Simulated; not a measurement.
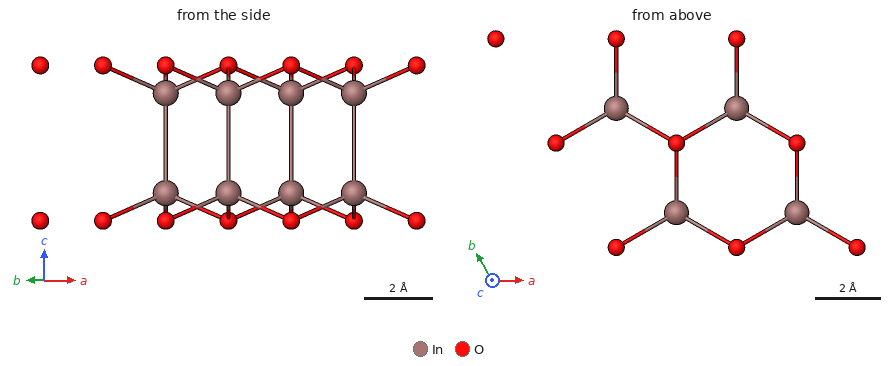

A ball-and-stick picture of a periodic slab, seen from the side and from above. The surface normal points up in side views; the vacuum is left out. 2×2 cells are drawn in the plane, with atoms at the edges repeated.

The cell holds 2 In, 2 O.

> How is each face terminated?

The top face ends in O, the bottom face in O. The two faces are alike.

> How far does the slab extend along the normal?

About 4.6 Å from the lowest to the highest atom.

> How many atomic planes are there, and what do they hold from the top down?

Four planes: O / In / In / O.

It goes back to a structure listed in the Materials Project. The cell was then strained or its atoms displaced on purpose. An electronic-structure calculation with the program was run on it.

At this level of theory the run's own cell isn't at rest (stretched, at -5 GPa and forces up to 1.1 eV/Å), so its distances can differ from those at equilibrium, the more so the softer the solid.

Cost: the PBE single point behind this (4 atoms in its input) took 8.4 s of wall time on one thread of Intel Xeon Platinum 8488C (Sapphire Rapids), with a peak memory of 0.5 GiB. The host was shared, so the time is rough. The program was a development build.
